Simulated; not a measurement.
# Relaxation around Pb on the Ca site in CaF₂

Pb on the Ca site in CaF₂, a crystal with space group Fm3̄m: charge state −1, in a supercell of 81 atoms whose total spin moment was set to 1 μB. The atoms were relaxed with PBEsol.

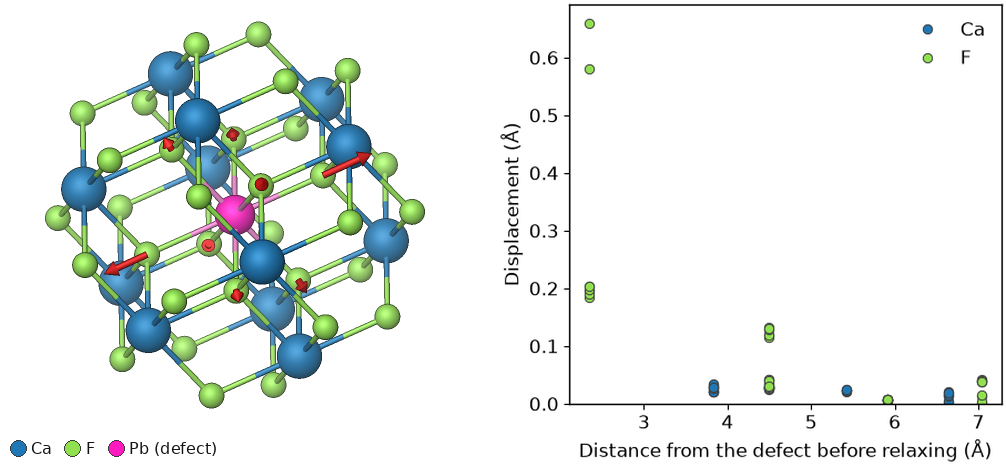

Left: the surroundings of the defect before relaxing, with arrows 2 times as long as the displacements. Right: how far each other atom moves.

The nearest neighbours of the Pb atom are eight F. Their distance from it grows from 2.35 to 2.65 Å on average. They don't all do so alike: afterwards they lie between 2.53 and 2.99 Å away. The largest displacement of another atom is 0.66 Å; beyond 5.7 Å, half the shortest distance between a defect and its periodic image, no atom moves by more than 0.05 Å.

Run time: 8.5 min on 4 threads of Intel Xeon Platinum 8259CL at 2.50GHz (Skylake/Cascade Lake), shared host (relaxation of atoms, PBEsol, spin-polarised, Ca26PbF54, 81 atoms, charge -1, k-mesh 1×1×1, cutoff 420 eV).
